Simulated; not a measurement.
**Sr2B3: one candidate of a structure search**

Aim: relax a trial structure of Sr2B3 and see where it ends.

Program: an electronic-structure code. Level of theory: DFT PBE, scalar-relativistic, plane waves, PAW. These are calculated values, not measurements.

## Step 1: The system as given

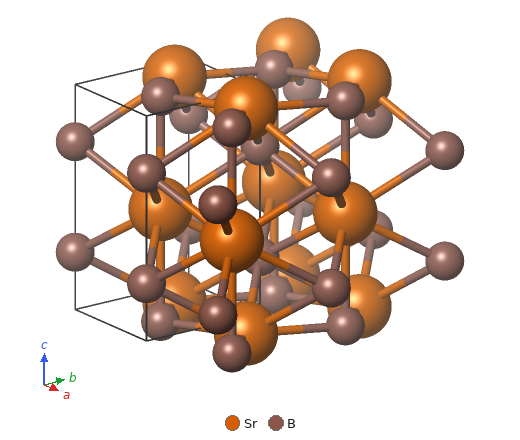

Start, viewed slightly off an axis; strontium orange, boron brown. 2×2×1 cells are drawn. Atoms on the faces are drawn again on the opposite ones.

Structure file:

```cif
data_structure
_symmetry_space_group_name_H-M 'P 1'
_symmetry_Int_Tables_number 1
_cell_length_a 4.2039
_cell_length_b 4.2039
_cell_length_c 5.1623
_cell_angle_alpha 90.000
_cell_angle_beta 90.000
_cell_angle_gamma 120.000
_cell_volume 79.01
loop_
_atom_site_label
_atom_site_type_symbol
_atom_site_fract_x
_atom_site_fract_y
_atom_site_fract_z
_atom_site_occupancy
Sr1 Sr 0.66667 0.33333 0.50000 1
Sr2 Sr 0.33333 0.66667 0.00000 1
B1 B 0.00000 0.00000 0.74540 1
B2 B 0.00000 0.00000 0.25460 1
B3 B 0.66667 0.33333 0.00000 1
```

Recipe of the guess: species swapped into a database cell of Fe3Ge2 (P-6m2, No. 187), with B on the Fe sites and Sr on the Ge sites. Its size is a rough estimate.

## Step 2: Probe: one point on a coarse mesh

Contents of input.yaml:

```yaml
crystal:
  lattice:
    - [4.20392075, 0.0, 0.0]
    - [-2.10196038, 3.64070217, 0.0]
    - [0.0, 0.0, 5.16226235]
  atoms:
    - { symbol: Sr, position: [0.66666667, 0.33333333, 0.5] }
    - { symbol: Sr, position: [0.33333333, 0.66666667, 0.0] }
    - { symbol: B, position: [0.0, 0.0, 0.74540001] }
    - { symbol: B, position: [0.0, 0.0, 0.25459999] }
    - { symbol: B, position: [0.66666667, 0.33333333, 0.0] }
basis:
  ecutwfc: 420
kpoints:
  mp_grid: { grid: [6, 6, 4] }
hamiltonian:
  xc: pbe
scf:
  occupations: { method: gaussian, width: 0.1 }
  lower_state_search: "off"
output:
  forces: true
  stress: true
  eigenvalues: true
```

Command:

```bash
$ dft run input.yaml --threads 1 --pin off --max-ram 2560MiB --backend cpu --events-out ev --progress --plain --runs-dir out
```

The log of the run (excerpt; [...] marks lines left out):

```text
[...]
SCF converged after 7 iterations
Free energy (F): -7548.347061 eV
[...]
E sigma→0 (E₀):  -7548.330162 eV
Entropy (-TS):   -0.033798 eV (-6.760 meV/atom)
Fermi energy:    9.524363 eV
[...]
--- Forces (eV/Å), atoms counted from 1 ---
  atom   1  Sr    -0.00000000    -0.00000000     0.00000000
  atom   2  Sr     0.00000000    -0.00000000     0.00000000
  atom   3  B      0.00000000     0.00000000     0.17080553
  atom   4  B      0.00000000     0.00000000    -0.17080553
  atom   5  B      0.00000000    -0.00000000     0.00000000
[...]
--- Stress (GPa, compression-positive) ---
       18.248011       0.000000      -0.000000
        0.000000      18.248011      -0.000000
       -0.000000      -0.000000      14.676097
  P = ⅓ Tr σ = 17.0574 GPa (170.574 kbar)
--- Band table (eV; the first three rows and the last of 21) ---
  k-point 0: bands = ["-24.1111", "-23.9129", "-6.9730", "-6.4097", "-6.4097", "-6.0723", "-6.0723", "-5.8249", "0.8336", "4.5670", "6.4208", "7.2536", "7.2536", "8.7568", "10.6787", "10.6787", "10.9773", "10.9773", "12.0896", "12.8353"]
[...]
```

Wall time 3.2 s (1 thread of Intel Xeon Platinum 8259CL at 2.50GHz (Skylake/Cascade Lake), shared host); peak memory 0.4 GiB.

The probe gives pressure 17.1 GPa, largest force 0.17 eV/Å, gap on this mesh none (metal). A cheap, loose relaxation comes first.

## Step 3: Coarse relaxation

input.yaml, as its differences from that of step 2:

```diff
@@ -24 +24,6 @@
   eigenvalues: true
+relax:
+  adjacent_minimum: "off"
+  f_tol: 0.04
+  max_steps: 70
+  cell: { stress_tol: 0.4 }
```

Command:

```bash
$ dft run input.yaml --threads 1 --pin off --max-ram 2560MiB --backend cpu --events-out ev --progress --plain --runs-dir out
```

The log of the run:

```text
Warning: RAYON_NUM_THREADS=1 ignored (pool sized by the plan → 1); use --threads N
Engine: dft, x86_64-unknown-linux-gnu
Pseudopotentials: kind: paw
Pseudopotential: Sr, paw, valence charge 10, recommended cutoff 420 eV (normal), Sr.paw
Pseudopotential: B, paw, valence charge 3, recommended cutoff 420 eV (normal), B.paw
Functional definition: PBE
  parameter kappa = 0.804
  parameter beta = 0.06672455060314922
  exchange = pbe_x(kappa = kappa, mu = beta*pi^2/3)
  correlation = pbe_c(beta = beta)
Crystal: 5 atoms, lattice volume = 79.010 Å³
Basis set: ecut = 420 eV, 1535 PW (Γ), exchange–correlation on 60×60×72 points (8 copies of the dense FFT grid, shifted against one another)
Bands: 20, of which v1, the nominal top of the filled ones, is band 15 counted from 1 (14 counted from 0)
Symmetry: 12 space group operations
Space group: P-6m2 (ITA 187), of the structure as read, at distance tolerance 4.3e-5 Å
k-points: 21 of 144 (time reversal used)
Non-local potential: Sr, projectors of the file, l = 0: 3, l = 1: 2, l = 2: 2
Non-local potential: B, projectors of the file, l = 0: 2, l = 1: 2, l = 2: 1
PAW form: soft (Blöchl's): semilocal exchange-correlation on the pseudo side does not see the compensation charge
PAW one-centre angular grid: Sr, 110 points (default); XC on 64 Gauss nodes
PAW one-centre angular grid: B, 110 points (default); XC on 64 Gauss nodes
Initial density: superposition of atomic densities (neutral atoms: chi_scale 0, normalization atom), corrected by the library's trained network
Initial wavefunctions: pseudopotential atomic-orbital guess
Functional: x = pbe(κ = 0.804, μ = 0.2195149727645171), c = pbe(β = 0.06672455060314922)
SCF iter   1: F=—  HF=-7548.351726 eV  |F-HF|=—  |Δ(HF+E_count)|=         —  Δρ=4.57e-3  dr2=3.63e-2  ethr=1.77e-3  ⟨swp⟩=7.5  Hψ=2632  notcnv=0
preconditioner: auto → Kerker (q_TF=auto, 2.309 Å⁻¹)  [metal: Δε(μ)=0.037 eV  Ē_g=11.432 eV  σ=0.100 eV  W_gap=0.21  n_scr=20 (ndim 8)  ℏωp=20.9 eV  f_vac=0.000  D(μ)=6.90/eV (n_scr^D=84)]
SCF iter   2: F=—  HF=-7548.347097 eV  |F-HF|=—  |Δ(HF+E_count)|=   4.63e-3  Δρ=1.85e-3  dr2=3.07e-3  ethr=1.25e-4  ⟨swp⟩=2.0  Hψ=836  notcnv=0
SCF iter   3: F=—  HF=-7548.347083 eV  |F-HF|=—  |Δ(HF+E_count)|=   1.40e-5  Δρ=9.16e-4  dr2=8.59e-4  ethr=1.06e-5  ⟨swp⟩=1.0  Hψ=418  notcnv=0
SCF iter   4: F=—  HF=-7548.347072 eV  |F-HF|=—  |Δ(HF+E_count)|=   1.14e-5  Δρ=1.65e-4  dr2=3.63e-5  ethr=2.96e-6  ⟨swp⟩=2.8  Hψ=653  notcnv=0
SCF iter   5: F=—  HF=-7548.347061 eV  |F-HF|=—  |Δ(HF+E_count)|=   1.08e-5  Δρ=4.01e-5  dr2=2.55e-6  ethr=1.25e-7  ⟨swp⟩=2.6  Hψ=642  notcnv=0
SCF iter   6: F=—  HF=-7548.347061 eV  |F-HF|=—  |Δ(HF+E_count)|=   2.34e-7  Δρ=9.99e-6  dr2=1.49e-7  ethr=8.78e-9  ⟨swp⟩=2.5  Hψ=629  notcnv=0
SCF iter   7: F=-7548.347061 eV  HF=-7548.347061 eV  |F-HF|=3.46e-11  |Δ(HF+E_count)|=   1.00e-8  Δρ=2.86e-6  dr2=9.58e-9  ethr=3.45e-10  ⟨swp⟩=7.6  Hψ=2010  notcnv=0
SCF 1 converged in 7 iterations: F = -7548.347061 eV  dr2 = 9.58e-9
relax step   1: F+E_penalty+E_count = -7548.34706119 eV  Δ(F+E_penalty+E_count) = +0.000e0 eV  max|allowed force component| = 1.708e-1 eV/Å  Δτ_max = 0.0000 Å  P = +17.057 GPa  Ω = 79.010 Å³  (7 SCF iters, dr2 threshold 1.00e-7 eV, accepted)
Crystal: 5 atoms, lattice volume = 90.456 Å³
Basis set: ecut = 420 eV, 1787 PW (Γ), exchange–correlation on 60×60×72 points (8 copies of the dense FFT grid, shifted against one another)
Initial density: handed on by an earlier stage of this run
Initial wavefunctions: those handed on with the density
iter 1 solved again at ethr=2.86e-4 eV; its pass at ethr=3.10e-3 eV (dr2=8.29e-2 eV) is discarded
SCF iter   1: F=—  HF=-7549.150108 eV  |F-HF|=—  |Δ(HF+E_count)|=         —  Δρ=6.34e-3  dr2=8.41e-2  ethr=2.86e-4  ⟨swp⟩=1.0  Hψ=2697  notcnv=0
preconditioner: auto → Kerker (q_TF=auto, 2.257 Å⁻¹)  [metal: Δε(μ)=0.031 eV  Ē_g=11.322 eV  σ=0.100 eV  W_gap=0.17  n_scr=20 (ndim 8)  ℏωp=19.5 eV  f_vac=0.000  D(μ)=6.96/eV (n_scr^D=84)]
SCF iter   2: F=—  HF=-7549.138264 eV  |F-HF|=—  |Δ(HF+E_count)|=   1.18e-2  Δρ=3.07e-3  dr2=1.74e-2  ethr=2.86e-4  ⟨swp⟩=1.0  Hψ=421  notcnv=0
SCF iter   3: F=—  HF=-7549.136230 eV  |F-HF|=—  |Δ(HF+E_count)|=   2.03e-3  Δρ=1.43e-3  dr2=4.23e-3  ethr=6.01e-5  ⟨swp⟩=1.7  Hψ=502  notcnv=0
SCF iter   4: F=—  HF=-7549.135924 eV  |F-HF|=—  |Δ(HF+E_count)|=   3.06e-4  Δρ=3.54e-4  dr2=2.62e-4  ethr=1.46e-5  ⟨swp⟩=2.3  Hψ=563  notcnv=0
SCF iter   5: F=—  HF=-7549.135937 eV  |F-HF|=—  |Δ(HF+E_count)|=   1.28e-5  Δρ=8.86e-5  dr2=7.64e-6  ethr=9.04e-7  ⟨swp⟩=2.4  Hψ=732  notcnv=0
SCF iter   6: F=—  HF=-7549.135939 eV  |F-HF|=—  |Δ(HF+E_count)|=   1.83e-6  Δρ=1.97e-5  dr2=5.12e-7  ethr=2.64e-8  ⟨swp⟩=2.5  Hψ=602  notcnv=0
SCF iter   7: F=-7549.135939 eV  HF=-7549.135939 eV  |F-HF|=8.02e-10  |Δ(HF+E_count)|=   1.48e-7  Δρ=4.58e-6  dr2=2.21e-8  ethr=1.72e-9  ⟨swp⟩=6.3  Hψ=1955  notcnv=0
SCF 2 converged in 7 iterations: F = -7549.135939 eV  dr2 = 2.21e-8
relax step   2: F+E_penalty+E_count = -7549.13593893 eV  Δ(F+E_penalty+E_count) = -7.889e-1 eV  max|allowed force component| = 1.511e-1 eV/Å  Δτ_max = 0.0174 Å  P = +5.930 GPa  Ω = 90.456 Å³  energy of the carried Pulay correction = -4.552e-3 eV  (7 SCF iters, dr2 threshold 5.00e-7 eV, accepted)
Crystal: 5 atoms, lattice volume = 98.175 Å³
Basis set: ecut = 420 eV, 1873 PW (Γ), exchange–correlation on 60×60×72 points (8 copies of the dense FFT grid, shifted against one another)
iter 1 solved again at ethr=7.46e-5 eV; its pass at ethr=3.10e-3 eV (dr2=2.16e-2 eV) is discarded
SCF iter   1: F=—  HF=-7549.326543 eV  |F-HF|=—  |Δ(HF+E_count)|=         —  Δρ=3.27e-3  dr2=2.29e-2  ethr=7.46e-5  ⟨swp⟩=1.2  Hψ=2791  notcnv=0
preconditioner: auto → Kerker (q_TF=auto, 2.227 Å⁻¹)  [metal: Δε(μ)=0.026 eV  Ē_g=11.229 eV  σ=0.100 eV  W_gap=0.14  n_scr=20 (ndim 8)  ℏωp=18.7 eV  f_vac=0.000  D(μ)=6.93/eV (n_scr^D=72)]
SCF iter   2: F=—  HF=-7549.323915 eV  |F-HF|=—  |Δ(HF+E_count)|=   2.63e-3  Δρ=1.56e-3  dr2=3.35e-3  ethr=7.46e-5  ⟨swp⟩=1.3  Hψ=428  notcnv=0
SCF iter   3: F=—  HF=-7549.323983 eV  |F-HF|=—  |Δ(HF+E_count)|=   6.71e-5  Δρ=8.15e-4  dr2=1.28e-3  ethr=1.16e-5  ⟨swp⟩=1.0  Hψ=420  notcnv=0
SCF iter   4: F=—  HF=-7549.324054 eV  |F-HF|=—  |Δ(HF+E_count)|=   7.15e-5  Δρ=2.25e-4  dr2=1.13e-4  ethr=4.41e-6  ⟨swp⟩=2.3  Hψ=637  notcnv=0
SCF iter   5: F=—  HF=-7549.324119 eV  |F-HF|=—  |Δ(HF+E_count)|=   6.46e-5  Δρ=6.77e-5  dr2=9.46e-6  ethr=3.90e-7  ⟨swp⟩=2.9  Hψ=718  notcnv=0
SCF iter   6: F=-7549.324118 eV  HF=-7549.324119 eV  |F-HF|=2.21e-7  |Δ(HF+E_count)|=   3.88e-8  Δρ=1.53e-5  dr2=4.56e-7  ethr=1.72e-9  ⟨swp⟩=5.7  Hψ=2226  notcnv=0
SCF 3 converged in 6 iterations: F = -7549.324118 eV  dr2 = 4.56e-7
relax step   3: F+E_penalty+E_count = -7549.32411846 eV  Δ(F+E_penalty+E_count) = -1.882e-1 eV  max|allowed force component| = 3.885e-1 eV/Å  Δτ_max = 0.0477 Å  P = +1.163 GPa  Ω = 98.175 Å³  energy of the carried Pulay correction = -7.292e-3 eV  (6 SCF iters, dr2 threshold 5.00e-7 eV, accepted)
[... from here on, the SCF cycles and remarks between the steps are left out ...]
relax step   4: F+E_penalty+E_count = -7549.79769463 eV  Δ(F+E_penalty+E_count) = -4.736e-1 eV  max|allowed force component| = 1.741e0 eV/Å  Δτ_max = 0.1943 Å  P = -1.509 GPa  Ω = 104.005 Å³  energy of the carried Pulay correction = -9.211e-3 eV  (7 SCF iters, dr2 threshold 5.00e-7 eV, accepted)
relax step   5: F+E_penalty+E_count = -7550.80346437 eV  Δ(F+E_penalty+E_count) = -1.006e0 eV  max|allowed force component| = 2.608e0 eV/Å  Δτ_max = 0.1937 Å  P = -1.657 GPa  Ω = 104.928 Å³  energy of the carried Pulay correction = -9.504e-3 eV  (7 SCF iters, dr2 threshold 5.00e-7 eV, accepted)
relax step   6: F+E_penalty+E_count = -7551.01067675 eV  Δ(F+E_penalty+E_count) = -2.072e-1 eV  max|allowed force component| = 4.099e0 eV/Å  Δτ_max = 0.1969 Å  P = +3.811 GPa  Ω = 106.122 Å³  energy of the carried Pulay correction = -9.878e-3 eV  (7 SCF iters, dr2 threshold 5.00e-7 eV, accepted)
relax step   7: F+E_penalty+E_count = -7551.28608265 eV  Δ(F+E_penalty+E_count) = -2.754e-1 eV  max|allowed force component| = 9.694e-2 eV/Å  Δτ_max = 0.0383 Å  P = -0.693 GPa  Ω = 109.559 Å³  energy of the carried Pulay correction = -1.093e-2 eV  (7 SCF iters, dr2 threshold 5.00e-7 eV, accepted)
relax step   8: F+E_penalty+E_count = -7551.29679123 eV  Δ(F+E_penalty+E_count) = -1.071e-2 eV  max|allowed force component| = 4.326e-2 eV/Å  Δτ_max = 0.0154 Å  P = -0.029 GPa  Ω = 107.445 Å³  energy of the carried Pulay correction = -1.029e-2 eV  (6 SCF iters, dr2 threshold 5.00e-7 eV, accepted)
relax step   9: F+E_penalty+E_count = -7551.29698573 eV  Δ(F+E_penalty+E_count) = -1.945e-4 eV  max|allowed force component| = 4.588e-3 eV/Å  Δτ_max = 0.0020 Å  P = -0.032 GPa  Ω = 107.520 Å³  energy of the carried Pulay correction = -1.031e-2 eV  (6 SCF iters, dr2 threshold 1.17e-7 eV, accepted)
relax step  10: F+E_penalty+E_count = -7551.33253709 eV  Δ(F+E_penalty+E_count) = -3.555e-2 eV  max|allowed force component| = 4.906e-3 eV/Å  Δτ_max = 0.0000 Å  P = +0.268 GPa  Ω = 107.520 Å³  stress off target by 4.06e-1 GPa  SCF on the basis re-selected at this cell (its energy is not comparable with the rows above)  (6 SCF iters)
relax step  11: F+E_penalty+E_count = -7551.33301036 eV  Δ(F+E_penalty+E_count) = -4.733e-4 eV  max|allowed force component| = 1.775e-3 eV/Å  Δτ_max = 0.0023 Å  P = +0.041 GPa  Ω = 108.136 Å³  energy of the carried Pulay correction = -2.281e-4 eV  (6 SCF iters, dr2 threshold 4.13e-7 eV, accepted)
iter 1 solved again at ethr=6.77e-7 eV; its pass at ethr=3.10e-3 eV (dr2=1.96e-4 eV) is discarded
SCF iter   1: F=—  HF=-7551.333275 eV  |F-HF|=—  |Δ(HF+E_count)|=         —  Δρ=9.82e-6  dr2=1.79e-8  ethr=6.77e-7  ⟨swp⟩=3.1  Hψ=3931  notcnv=0
eigensolver tolerance schedule: the retry pair's looser diagonalisation over-reported the residual by 10964.83 of it (diagonalisation noise at an unbounded share of the residual, at the tolerance the schedule requests for it); recorded, not acted on — ethr = c·dr2/N_el stays at c = 1.0e-1
preconditioner: auto → Kerker (q_TF=auto, 2.191 Å⁻¹)  [metal: Δε(μ)=0.071 eV  Ē_g=11.762 eV  σ=0.100 eV  W_gap=0.38  n_scr=22 (ndim 8)  ℏωp=17.9 eV  f_vac=0.000  D(μ)=3.76/eV (n_scr^D=22)]
SCF iter   2: F=—  HF=-7551.333263 eV  |F-HF|=—  |Δ(HF+E_count)|=   1.24e-5  Δρ=5.30e-6  dr2=5.60e-9  ethr=6.17e-11  ⟨swp⟩=4.0  Hψ=1106  notcnv=0
iter 3 did not close the SCF: its close was put off for the readings that it lacked (scf_convergence_deferred on its scf_iter line)
SCF iter   3: F=-7551.333263 eV  HF=-7551.333263 eV  |F-HF|=9.95e-9  |Δ(HF+E_count)|=   3.14e-8  Δρ=2.77e-6  dr2=2.17e-9  ethr=1.93e-11  ⟨swp⟩=2.0  Hψ=502  notcnv=0
iter 4 did not close the SCF: its close was put off for the readings that it lacked (scf_convergence_deferred on its scf_iter line)
SCF iter   4: F=-7551.333263 eV  HF=-7551.333263 eV  |F-HF|=6.73e-11  |Δ(HF+E_count)|=   1.06e-8  Δρ=2.06e-7  dr2=1.69e-10  ethr=7.47e-12  ⟨swp⟩=2.0  Hψ=557  notcnv=0
iter 5 did not close the SCF: its close was put off for the readings that it lacked (scf_convergence_deferred on its scf_iter line)
SCF iter   5: F=-7551.333263 eV  HF=-7551.333263 eV  |F-HF|=3.64e-12  |Δ(HF+E_count)|=  4.55e-12  Δρ=7.60e-8  dr2=1.72e-11  ethr=1.00e-12  ⟨swp⟩=2.0  Hψ=486  notcnv=0
SCF iter   6: F=-7551.333263 eV  HF=-7551.333263 eV  |F-HF|=1.82e-12  |Δ(HF+E_count)|=  9.09e-13  Δρ=1.77e-8  dr2=7.46e-13  ethr=1.00e-12  ⟨swp⟩=3.2  Hψ=1473  notcnv=0
SCF 12 converged in 6 iterations: F = -7551.333263 eV  dr2 = 7.46e-13
relax step  12: F+E_penalty+E_count = -7551.33326270 eV  Δ(F+E_penalty+E_count) = -2.523e-4 eV  max|allowed force component| = 1.773e-3 eV/Å  Δτ_max = 0.0000 Å  P = +0.042 GPa  Ω = 108.136 Å³  stress off target by 4.41e-2 GPa  SCF on the basis re-selected at this cell (its energy is not comparable with the rows above)  (6 SCF iters)
basis re-selected at this cell: Δ(F+E_penalty+E_count) = -2.523e-4 eV, ΔP = +0.001 GPa vs the last step (what re-selecting the basis moved, of the pressure what is left beyond the Pulay correction that the steps carried, after the strain that the cell walked since its last selection, with what the two solves' SCF thresholds leave and, on support functions, any second-order correction that the steps lacked; it is no measure of the basis error at this ecutwfc). This SCF's stress stands 4.41e-2 GPa from its target on what of the cell is left free (relax.cell.stress_tol is 4.00e-1 GPa) and its largest allowed force component is 1.77e-3 eV/Å (relax.f_tol is 4.00e-2 eV/Å): within both
SCF converged after 6 iterations
Free energy (F): -7551.333263 eV
Harris-Foulkes:  -7551.333263 eV  (|F-HF|=1.82e-12)
Internal energy: -7551.314476 eV  (E = F + TS)
E sigma→0 (E₀):  -7551.323870 eV
Entropy (-TS):   -0.018786 eV (-3.757 meV/atom)
Fermi energy:    6.580881 eV
--- Per-component energies (eV) ---
  E_band       = -197.019812
  E_kinetic    = 615.159079
  E_local      = -1498.237735  (includes V_loc(G=0)·N_el)
  E_nonlocal   = 445.491189
  E_hartree    = 379.529692
  E_xc         = -436.282911
  E_vxc        = -429.622480  (∫ρ·V_xc dr)
  E_paw        = -5624.647724  (= ΣΔE_a)
  E_vpaw       = -88.869260  (= ΣTr[D̂ρ^β])
  E_aug_tail   = -0.000008  (compensation charges beyond the density's cutoff)
  E_ewald      = -1432.326058
  E_smearing   = -0.018786  (= −TS)
  E_closure    = 0.000000  (closes the sum)
  Σ components = -7551.333263   (vs F -7551.333263, Δ=0.00e0)
--- Forces (eV/Å), atoms counted from 1 ---
  atom   1  Sr    -0.00000000     0.00000000     0.00000000
  atom   2  Sr    -0.00000000     0.00000000     0.00000000
  atom   3  B      0.00000000    -0.00000000     0.00177305
  atom   4  B      0.00000000    -0.00000000    -0.00177305
  atom   5  B     -0.00000000     0.00000000     0.00000000
  max |Σ_I F_I| component: 2.64e-16 eV/Å
--- Stress (GPa, compression-positive) ---
        0.044131      -0.000000       0.000000
       -0.000000       0.044131       0.000000
        0.000000       0.000000       0.037942
  P = ⅓ Tr σ = 0.0421 GPa (0.421 kbar)
--- Band table (eV; the first three rows and the last of 21) ---
  k-point 0: bands = ["-28.7537", "-27.9218", "-10.7987", "-10.7987", "-10.7483", "-10.0986", "-10.0719", "-10.0719", "-2.5988", "2.6381", "3.5136", "3.8624", "3.8624", "4.1198", "8.4904", "8.7283", "8.7283", "9.0418", "9.0418", "9.4355"]
  k-point 1: bands = ["-28.7535", "-27.9221", "-10.7968", "-10.7968", "-10.7253", "-10.1335", "-10.0737", "-10.0737", "-2.5169", "2.6157", "2.8978", "3.8346", "3.8346", "5.1624", "7.6895", "8.2775", "8.2775", "9.2311", "9.2311", "9.2624"]
  k-point 2: bands = ["-28.7532", "-27.9224", "-10.7949", "-10.7949", "-10.6995", "-10.1712", "-10.0756", "-10.0756", "-2.4309", "2.3337", "2.9022", "3.8078", "3.8078", "6.2389", "6.7792", "8.0455", "8.0455", "8.8085", "9.1971", "9.1971"]
  k-point 20: bands = ["-28.7495", "-27.9152", "-10.8702", "-10.8479", "-10.7452", "-10.2540", "-10.1518", "-10.1179", "-1.1821", "1.1568", "3.1660", "3.3839", "4.6455", "6.2131", "7.1497", "7.3978", "8.2584", "9.0094", "9.4380", "10.3290"]
--- Relaxed structure (10 steps of the walk, 10 accepted, 2 SCFs on fresh bases) ---
  F+E_penalty+E_count = -7551.33326270 eV   max|allowed force component| = 1.773e-3 eV/Å   (the final SCF, on the basis selected at the relaxed cell)
  cell:  # Å, volume = 108.1355 Å³
    - [4.61430404211587, 3.168553698663675e-9, -7.547360290231066e-34]
    - [-2.3071520238019834, 3.9961045196732874, 6.497099209905535e-34]
    - [-9.267884950618966e-34, 3.861618729424567e-34, 5.864424195042213]
  atoms:
    - { symbol: Sr, position: [0.6666666666666669, 0.33333333333333337, 0.4999999999999999] }
    - { symbol: Sr, position: [0.33333333333333337, 0.6666666666666665, 0.0] }
    - { symbol: B, position: [1.7763568307148534e-17, -3.7007434119706026e-17, 0.8617342309096728] }
    - { symbol: B, position: [1.7763568307148534e-17, -3.7007434119706026e-17, 0.13826576909032712] }
    - { symbol: B, position: [0.6666666666666669, 0.33333333333333337, 2.1382117680737565e-50] }
```

It took 56 s on 1 thread of Intel Xeon Platinum 8259CL at 2.50GHz (Skylake/Cascade Lake), shared host; peak memory 0.39 GiB.

The steps of the relaxation:

```
step  E - E(step 1) (eV/cell)  largest force component (eV/Å)  pressure (GPa)  volume (Å³)
   1                   0.0000                          0.1708           17.06        79.01
   2                  -0.7889                          0.1511            5.93        90.46
   3                  -0.9771                          0.3885            1.16        98.18
   4                  -1.4506                          1.7407           -1.51       104.00
   5                  -2.4564                          2.6082           -1.66       104.93
   6                  -2.6636                          4.0989            3.81       106.12
   7                  -2.9390                          0.0969           -0.69       109.56
   8                  -2.9497                          0.0433           -0.03       107.44
   9                  -2.9499                          0.0046           -0.03       107.52
  10                  -2.9855                          0.0049            0.27       107.52
  11                  -2.9859                          0.0018            0.04       108.14
  12                  -2.9862                          0.0018            0.04       108.14
```

Step 1 is the start. Steps 10, 12 each repeat the geometry before them on a plane-wave basis chosen anew, so the energy can jump there without any move.

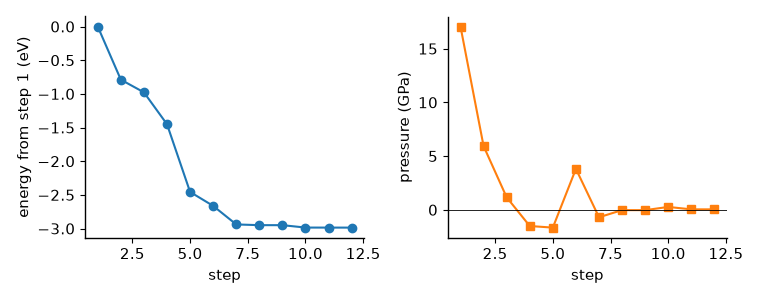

Energy and pressure along the relaxation.

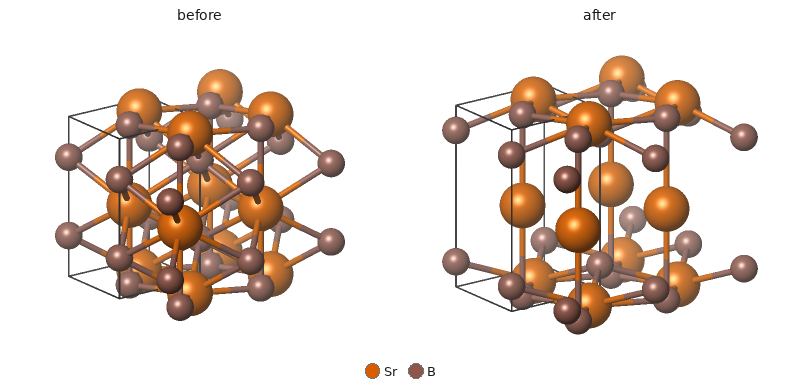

Before and after, at one scale.

|  | before | after | change |
| --- | --- | --- | --- |
| a (Å) | 4.204 | 4.614 | +9.8 % |
| b (Å) | 4.204 | 4.614 | +9.8 % |
| c (Å) | 5.162 | 5.864 | +13.6 % |
| volume (Å³/atom) | 15.80 | 21.63 | +36.9 % |
| shortest distance (Å) | 2.427 | 1.622 | -33.2 % |
| space group (0.01 Å) | P-6m2 | P-6m2 | same |

Forces and stress were held to the start's 12 operations: a distortion of lower symmetry was not tested.

(Continued in part 2 of 2.)
